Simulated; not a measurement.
**Run report: ZrS3, single-point calculation**

ZrS3 (64 atoms in the cell), computed with DFT PBE, scalar-relativistic, plane waves, PAW, no spin polarisation.

The structure derives from a Materials Project entry.

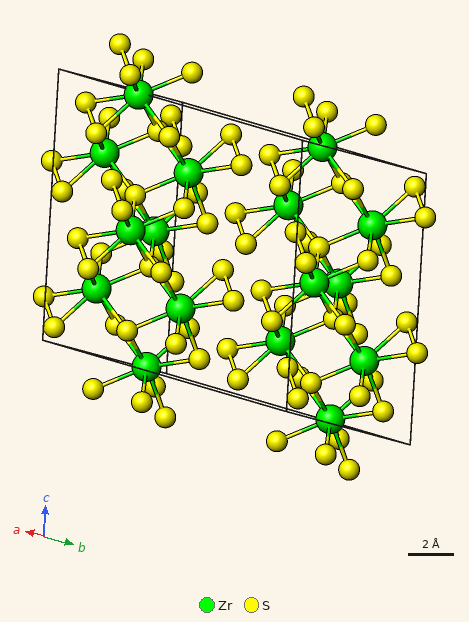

*The input geometry (ball-and-stick view of the cell of the calculation, seen at an oblique angle; bonded neighbours outside the cell are drawn too). An atom can appear more than once, as a periodic image.*

Near neighbours in the periodic cell (some may lie outside the picture): Zr has 8 S at 2.61 to 2.74 Å; S has 1 S at 2.06 Å and 2 Zr at 2.62 Å; S has 4 Zr at 2.61 to 2.74 Å.

Key numbers:

| quantity | value |
| --- | --- |
| outcome | converged |
| space group (tolerance 0.01 Å) | P2₁/m (11) |
| electrons treated | 480 |
| free energy | −110318.7622 eV |
| Fermi energy | 7.576 eV |
| gap on the k-point mesh | 1.24 eV |
| largest force (length of the vector) | 0.351 eV/Å |
| hardware | 8 threads of Arm Neoverse V1, 24 GiB of memory available, shared host |
| wall time | 5.4 s (CPU time 39 s) |
| peak memory | 1.5 GiB |

Notes:

So coarse a mesh can miss the band edges, so the true gap of this method can be much smaller, or zero. The k-point mesh is coarse for a cell of this size, so the results may not be converged.

The input:
```yaml
crystal:
  lattice:
    - [-3.990267, 3.651625, -9.120816]
    - [-6.366702, 3.651625, 9.120816]
    - [10.356969, 7.303249, 0.0]
  atoms:
    - { symbol: Zr, position: [0.790417, 0.442203, 0.25869] }
    - { symbol: Zr, position: [0.290417, 0.942203, 0.25869] }
    - { symbol: Zr, position: [0.040417, 0.692203, 0.50869] }
    - { symbol: Zr, position: [0.540417, 0.192203, 0.50869] }
    - { symbol: Zr, position: [0.290417, 0.942203, 0.75869] }
    - { symbol: Zr, position: [0.790417, 0.442203, 0.75869] }
    - { symbol: Zr, position: [0.540417, 0.192203, 0.00869] }
    - { symbol: Zr, position: [0.040417, 0.692203, 0.00869] }
    - { symbol: Zr, position: [0.709583, 0.057797, 0.24131] }
    - { symbol: Zr, position: [0.209583, 0.557797, 0.24131] }
    - { symbol: Zr, position: [0.959583, 0.307797, 0.49131] }
    - { symbol: Zr, position: [0.459583, 0.807797, 0.49131] }
    - { symbol: Zr, position: [0.209583, 0.557797, 0.74131] }
    - { symbol: Zr, position: [0.709583, 0.057797, 0.74131] }
    - { symbol: Zr, position: [0.459583, 0.807797, 0.99131] }
    - { symbol: Zr, position: [0.959583, 0.307797, 0.99131] }
    - { symbol: S, position: [0.880981, 0.056887, 0.406066] }
    - { symbol: S, position: [0.380981, 0.556887, 0.406066] }
    - { symbol: S, position: [0.130981, 0.306887, 0.656066] }
    - { symbol: S, position: [0.630981, 0.806887, 0.656066] }
    - { symbol: S, position: [0.380981, 0.556887, 0.906066] }
    - { symbol: S, position: [0.880981, 0.056887, 0.906066] }
    - { symbol: S, position: [0.630981, 0.806887, 0.156066] }
    - { symbol: S, position: [0.130981, 0.306887, 0.156066] }
    - { symbol: S, position: [0.619019, 0.443113, 0.093934] }
    - { symbol: S, position: [0.119019, 0.943113, 0.093934] }
    - { symbol: S, position: [0.869019, 0.693113, 0.343934] }
    - { symbol: S, position: [0.369019, 0.193113, 0.343934] }
    - { symbol: S, position: [0.119019, 0.943113, 0.593934] }
    - { symbol: S, position: [0.619019, 0.443113, 0.593934] }
    - { symbol: S, position: [0.369019, 0.193113, 0.843934] }
    - { symbol: S, position: [0.869019, 0.693113, 0.843934] }
    - { symbol: S, position: [0.779431, 0.226637, 0.121966] }
    - { symbol: S, position: [0.279431, 0.726637, 0.121966] }
    - { symbol: S, position: [0.029431, 0.476637, 0.371966] }
    - { symbol: S, position: [0.529431, 0.976637, 0.371966] }
    - { symbol: S, position: [0.279431, 0.726637, 0.621966] }
    - { symbol: S, position: [0.779431, 0.226637, 0.621966] }
    - { symbol: S, position: [0.529431, 0.976637, 0.871966] }
    - { symbol: S, position: [0.029431, 0.476637, 0.871966] }
    - { symbol: S, position: [0.720569, 0.273363, 0.378034] }
    - { symbol: S, position: [0.220569, 0.773363, 0.378034] }
    - { symbol: S, position: [0.970569, 0.523363, 0.628034] }
    - { symbol: S, position: [0.470569, 0.023363, 0.628034] }
    - { symbol: S, position: [0.220569, 0.773363, 0.878034] }
    - { symbol: S, position: [0.720569, 0.273363, 0.878034] }
    - { symbol: S, position: [0.470569, 0.023363, 0.128034] }
    - { symbol: S, position: [0.970569, 0.523363, 0.128034] }
    - { symbol: S, position: [0.519748, 0.34356, 0.193346] }
    - { symbol: S, position: [0.019748, 0.84356, 0.193346] }
    - { symbol: S, position: [0.769748, 0.59356, 0.443346] }
    - { symbol: S, position: [0.269748, 0.09356, 0.443346] }
    - { symbol: S, position: [0.019748, 0.84356, 0.693346] }
    - { symbol: S, position: [0.519748, 0.34356, 0.693346] }
    - { symbol: S, position: [0.269748, 0.09356, 0.943346] }
    - { symbol: S, position: [0.769748, 0.59356, 0.943346] }
    - { symbol: S, position: [0.980252, 0.15644, 0.306654] }
    - { symbol: S, position: [0.480252, 0.65644, 0.306654] }
    - { symbol: S, position: [0.230252, 0.40644, 0.556654] }
    - { symbol: S, position: [0.730252, 0.90644, 0.556654] }
    - { symbol: S, position: [0.480252, 0.65644, 0.806654] }
    - { symbol: S, position: [0.980252, 0.15644, 0.806654] }
    - { symbol: S, position: [0.730252, 0.90644, 0.056654] }
    - { symbol: S, position: [0.230252, 0.40644, 0.056654] }
basis:
  ecutwfc: 420
  fft_grid_basis: typed
kpoints:
  mp_grid: { grid: [1, 1, 1] }
hamiltonian:
  xc: pbe
  pseudopotentials: { kind: paw }
scf:
  occupations: { method: gaussian, width: 0.05 }
output:
  forces: true
  stress: false
  eigenvalues: true
  bader: false
  write_density: true
  volumetric_format: npy
```

Launched with:
```bash
dft run input.yaml --threads 8 --pin off --max-ram 16384MiB --backend cpu --events-out ev --progress --plain --runs-dir out
```

Output:
```
Engine: dft, aarch64-unknown-linux-gnu
Pseudopotentials: kind: paw
Pseudopotential: Zr, paw, valence charge 12, recommended cutoff 420 eV (normal), Zr.paw
Pseudopotential: S, paw, valence charge 6, recommended cutoff 420 eV (normal), S.paw
Functional definition: PBE
  parameter kappa = 0.804
  parameter beta = 0.06672455060314922
  exchange = pbe_x(kappa = kappa, mu = beta*pi^2/3)
  correlation = pbe_c(beta = beta)
Crystal: 64 atoms, lattice volume = 1379.788 Å³
Basis set: ecut = 420 eV, 27007 PW (Γ), exchange–correlation on 144×160×180 points (8 copies of the dense FFT grid, shifted against one another)
Bands: 304, of which v1, the nominal top of the filled ones, is band 240 counted from 1 (239 counted from 0)
Symmetry: 16 space group operations
Space group: P21/m (ITA 11), of the structure as read, at distance tolerance 1.1e-4 Å
k-points: 1
Non-local potential: Zr, projectors of the file, l = 0: 3, l = 1: 2, l = 2: 2, l = 3: 2
Non-local potential: S, projectors of the file, l = 0: 2, l = 1: 2, l = 2: 2
PAW form: soft (Blöchl's): semilocal exchange-correlation on the pseudo side does not see the compensation charge
PAW one-centre angular grid: Zr, 590 points (default); XC on 64 Gauss nodes
PAW one-centre angular grid: S, 110 points (default); XC on 64 Gauss nodes
Initial density: superposition of atomic densities (neutral atoms: chi_scale 0, normalization atom), corrected by the library's trained network
Initial wavefunctions: pseudopotential atomic-orbital guess
Functional: x = pbe(κ = 0.804, μ = 0.2195149727645171), c = pbe(β = 0.06672455060314922)
SCF iter   1: F=—  HF=-110318.821075 eV  |F-HF|=—  |Δ(HF+E_count)|=         —  Δρ=4.72e-3  dr2=7.55e-1  ethr=1.77e-3  ⟨swp⟩=6.0  Hψ=1184  notcnv=0  defer=14
preconditioner: auto → Resta (q_TF=auto, 2.288 Å⁻¹)  ε∞=6.0  [insulator: Δε(μ)=1.270 eV  Ē_g=8.391 eV  σ=0.050 eV  W_gap=1.00  n_scr=284 (ndim 8)  ℏωp=18.8 eV  f_vac=0.023  D(μ)=0.00/eV (n_scr^D=0)  ε∞_Penn≈6.0]
SCF iter   2: F=—  HF=-110318.744011 eV  |F-HF|=—  |Δ(HF+E_count)|=   7.71e-2  Δρ=2.31e-3  dr2=8.64e-2  ethr=1.57e-4  ⟨swp⟩=2.0  Hψ=380  notcnv=0  defer=56
SCF iter   3: F=—  HF=-110318.757475 eV  |F-HF|=—  |Δ(HF+E_count)|=   1.35e-2  Δρ=9.13e-4  dr2=1.41e-2  ethr=1.80e-5  ⟨swp⟩=2.0  Hψ=354  notcnv=0  defer=30
automatic band count: iteration 3 solves 278 bands in place of 304: the levels show a gap, and the empty bands left out lie too high to hold charge; the band table lists the bands solved (type scf.n_extra_bands for more)
SCF iter   4: F=—  HF=-110318.761205 eV  |F-HF|=—  |Δ(HF+E_count)|=   3.73e-3  Δρ=2.13e-4  dr2=1.05e-3  ethr=2.95e-6  ⟨swp⟩=2.0  Hψ=376  notcnv=0  defer=30
SCF iter   5: F=—  HF=-110318.761535 eV  |F-HF|=—  |Δ(HF+E_count)|=   3.30e-4  Δρ=7.91e-5  dr2=1.02e-4  ethr=2.19e-7  ⟨swp⟩=2.0  Hψ=376  notcnv=0  defer=30
SCF iter   6: F=—  HF=-110318.761721 eV  |F-HF|=—  |Δ(HF+E_count)|=   1.85e-4  Δρ=1.91e-5  dr2=7.01e-6  ethr=2.13e-8  ⟨swp⟩=2.0  Hψ=408  notcnv=0  defer=30
SCF iter   7: F=—  HF=-110318.762243 eV  |F-HF|=—  |Δ(HF+E_count)|=   5.23e-4  Δρ=4.56e-6  dr2=4.82e-7  ethr=1.46e-9  ⟨swp⟩=2.0  Hψ=424  notcnv=0  defer=30
SCF iter   8: F=-110318.762244 eV  HF=-110318.762244 eV  |F-HF|=1.28e-8  |Δ(HF+E_count)|=   6.74e-7  Δρ=1.32e-6  dr2=5.11e-8  ethr=2.08e-11  ⟨swp⟩=12.0  Hψ=1190  notcnv=0
SCF 1 converged in 8 iterations: F = -110318.762244 eV  dr2 = 5.11e-8
  greatest PAW one-centre occupation: 0.995 electrons in one spin orbital (limit 2), on the Zr atom at site 15 (counted from 0), in its partial waves of l = 0
SCF converged after 8 iterations
Free energy (F): -110318.762244 eV
Harris-Foulkes:  -110318.762244 eV  (|F-HF|=1.28e-8)
Internal energy: -110318.762244 eV  (E = F + TS)
E sigma→0 (E₀):  -110318.762244 eV
Fermi energy:    7.576351 eV
--- Per-component energies (eV) ---
  E_band       = -2594.946525
  E_kinetic    = 10470.016453
  E_local      = -25290.099130  (includes V_loc(G=0)·N_el)
  E_nonlocal   = 2622.343814
  E_hartree    = 9194.694814
  E_xc         = -7267.983836
  E_vxc        = -7277.558021  (∫ρ·V_xc dr)
  E_paw        = -76067.625362  (= ΣΔE_a)
  E_vpaw       = -1509.022163  (= ΣTr[D̂ρ^β])
  E_aug_tail   = 0.000462  (compensation charges beyond the density's cutoff)
  E_ewald      = -23980.109459
  E_smearing   = -0.000000  (= −TS)
  E_closure    = -0.000000  (closes the sum)
  Σ components = -110318.762244   (vs F -110318.762244, Δ=0.00e0)
--- Forces (eV/Å), atoms counted from 1 ---
  atom   1  Zr     0.00076219     0.00045125    -0.01335768
  atom   2  Zr     0.00076219     0.00045125    -0.01335768
  atom   3  Zr     0.00076219     0.00045125    -0.01335768
  atom   4  Zr     0.00076219     0.00045125    -0.01335768
  atom   5  Zr     0.00076219     0.00045125    -0.01335768
  atom   6  Zr     0.00076219     0.00045125    -0.01335768
  atom   7  Zr     0.00076219     0.00045125    -0.01335768
  atom   8  Zr     0.00076219     0.00045125    -0.01335768
  atom   9  Zr    -0.00076219    -0.00045125     0.01335768
  atom  10  Zr    -0.00076219    -0.00045125     0.01335768
  atom  11  Zr    -0.00076219    -0.00045125     0.01335768
  atom  12  Zr    -0.00076219    -0.00045125     0.01335768
  atom  13  Zr    -0.00076219    -0.00045125     0.01335768
  atom  14  Zr    -0.00076219    -0.00045125     0.01335768
  atom  15  Zr    -0.00076219    -0.00045125     0.01335768
  atom  16  Zr    -0.00076219    -0.00045125     0.01335768
  atom  17  S      0.34221069    -0.01933884     0.05439230
  atom  18  S      0.34221069    -0.01933884     0.05439230
  atom  19  S      0.34221069    -0.01933884     0.05439230
  atom  20  S      0.34221069    -0.01933884     0.05439230
  atom  21  S      0.34221069    -0.01933884     0.05439230
  atom  22  S      0.34221069    -0.01933884     0.05439230
  atom  23  S      0.34221069    -0.01933884     0.05439230
  atom  24  S      0.34221069    -0.01933884     0.05439230
  atom  25  S     -0.34221069     0.01933884    -0.05439230
  atom  26  S     -0.34221069     0.01933884    -0.05439230
  atom  27  S     -0.34221069     0.01933884    -0.05439230
  atom  28  S     -0.34221069     0.01933884    -0.05439230
  atom  29  S     -0.34221069     0.01933884    -0.05439230
  atom  30  S     -0.34221069     0.01933884    -0.05439230
  atom  31  S     -0.34221069     0.01933884    -0.05439230
  atom  32  S     -0.34221069     0.01933884    -0.05439230
  atom  33  S     -0.01310470    -0.01227665    -0.11609744
  atom  34  S     -0.01310470    -0.01227665    -0.11609744
  atom  35  S     -0.01310470    -0.01227665    -0.11609744
  atom  36  S     -0.01310470    -0.01227665    -0.11609744
  atom  37  S     -0.01310470    -0.01227665    -0.11609744
  atom  38  S     -0.01310470    -0.01227665    -0.11609744
  atom  39  S     -0.01310470    -0.01227665    -0.11609744
  atom  40  S     -0.01310470    -0.01227665    -0.11609744
  atom  41  S      0.01310470     0.01227665     0.11609744
  atom  42  S      0.01310470     0.01227665     0.11609744
  atom  43  S      0.01310470     0.01227665     0.11609744
  atom  44  S      0.01310470     0.01227665     0.11609744
  atom  45  S      0.01310470     0.01227665     0.11609744
  atom  46  S      0.01310470     0.01227665     0.11609744
  atom  47  S      0.01310470     0.01227665     0.11609744
  atom  48  S      0.01310470     0.01227665     0.11609744
  atom  49  S      0.35026773    -0.00866786    -0.02174196
  atom  50  S      0.35026773    -0.00866786    -0.02174196
  atom  51  S      0.35026773    -0.00866786    -0.02174196
  atom  52  S      0.35026773    -0.00866786    -0.02174196
  atom  53  S      0.35026773    -0.00866786    -0.02174196
  atom  54  S      0.35026773    -0.00866786    -0.02174196
  atom  55  S      0.35026773    -0.00866786    -0.02174196
  atom  56  S      0.35026773    -0.00866786    -0.02174196
  atom  57  S     -0.35026773     0.00866786     0.02174196
  atom  58  S     -0.35026773     0.00866786     0.02174196
  atom  59  S     -0.35026773     0.00866786     0.02174196
  atom  60  S     -0.35026773     0.00866786     0.02174196
  atom  61  S     -0.35026773     0.00866786     0.02174196
  atom  62  S     -0.35026773     0.00866786     0.02174196
  atom  63  S     -0.35026773     0.00866786     0.02174196
  atom  64  S     -0.35026773     0.00866786     0.02174196
  max |Σ_I F_I| component: 6.11e-16 eV/Å
--- Band table (eV) ---
  k-point 0: bands = ["-41.6490", "-41.6474", "-41.6474", "-41.6460", "-41.6428", "-41.6428", "-41.6428", "-41.6428", "-41.6413", "-41.6413", ... 68 levels left out ..., "-7.4337", "-7.4337", "-5.3147", "-4.9699", "-4.9699", "-4.9694", "-4.9694", "-4.7922", "-4.7901", "-4.5690", "-4.5687", "-4.4103", "-4.4100", "-4.3365", "-4.3365", "-4.3355", "-4.3355", "-4.2190", "-3.7047", "-3.6014", "-3.5084", "-3.5083", "-3.2998", "-3.2998", "-3.2963", "-3.2963", "-3.2297", "-3.2297", "-3.2255",
      "-3.2255", "-2.9955", "-2.9720", "-2.7926", "-2.7926", "1.4069", "1.6861", "1.9494", "1.9496", "2.1350", "2.1355", "2.1943", "2.1948", "2.2236", "2.2236", "2.2449", "2.2449", "2.3075", "2.4063", "2.4063", "2.5061", "2.5702", "2.5702", "2.6658", "2.7002", "2.7002", "2.7447", "2.8163", "2.8727", "2.8727", "2.9658", "2.9658", "2.9734", "2.9734", "3.1361", "3.1361", "3.1691", "3.1697", "3.2217", "3.2217",
      "3.2940", "3.2993", "3.3123", "3.3123", "3.3216", "3.3216", "3.3269", "3.3270", "3.4295", "3.4295", "3.4607", "3.4607", "3.4785", "3.5968", "3.6228", "3.6741", "3.7020", "3.7026", "3.8635", "3.8638", "4.1217", "4.1221", "4.2377", "4.2382", "4.2580", "4.2586", "4.4107", "4.4107", "4.4663", "4.4663", "4.5408", "4.5408", "4.5425", "4.5425", "4.5997", "4.5997", "4.6143", "4.6143", "4.6206", "4.6415",
      "4.7177", "5.0890", "5.1250", "5.2152", "5.2161", "5.2430", "5.2432", "5.2757", "5.3386", "5.3386", "5.4338", "5.4410", "5.4609", "5.4609", "5.4964", "5.4968", "5.5371", "5.5371", "5.7963", "5.7963", "5.8045", "5.8045", "5.8913", "5.8913", "5.9323", "5.9323", "5.9802", "5.9802", "6.0031", "6.0675", "6.1287", "6.1287", "6.1287", "6.1291", "6.2521", "6.2522", "6.2906", "6.2906", "6.3229", "6.3229",
      "6.4126", "6.4126", "6.4315", "6.4315", "6.5240", "6.5288", "6.5337", "6.5793", "6.6508", "6.7293", "6.7562", "6.8571", "6.9581", "8.1946", "8.4858", "8.5757", "8.5775", "8.7558", "8.8986", "8.9605", "8.9606", "9.4627", "9.4627", "9.4901", "9.4901", "9.5613", "9.5613", "9.6559", "9.6559", "9.9500", "9.9667", "9.9738", "9.9738", "9.9779", "9.9779", "10.0130", "10.0130", "10.0414", "10.0414", "10.1999",
      "10.2003", "10.2682", "10.2682", "10.2803", "10.2803", "10.2805", "10.2810", "10.3408", "10.4276", "10.4421", "10.4422"]
```

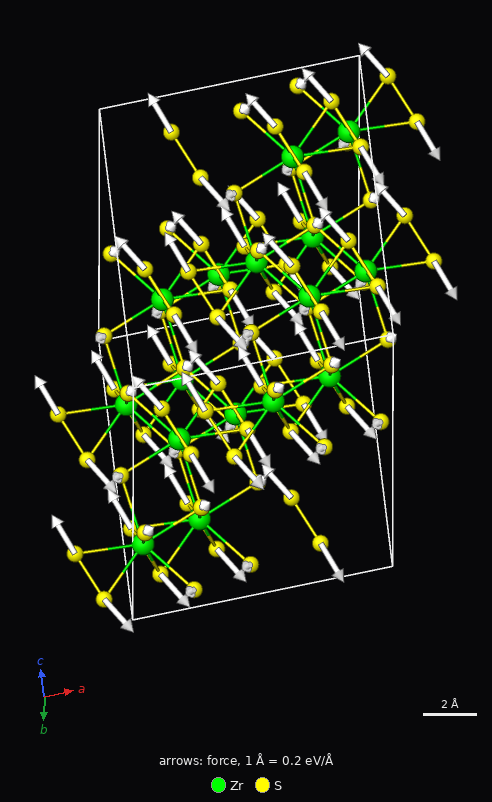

*Forces on the atoms as white arrows (ball-and-stick view of the cell of the calculation, seen at an oblique angle; bonded neighbours outside the cell are drawn too); the smallest are left out.*

The largest act on S17, S18, S19, S20, S21, S22 and 26 more (0.35 eV/Å); S33, S34, S35, S36, S37, S38 and 10 more (0.12 eV/Å). Atoms are counted from 1 in the order of the input and aren't labelled in the picture. 
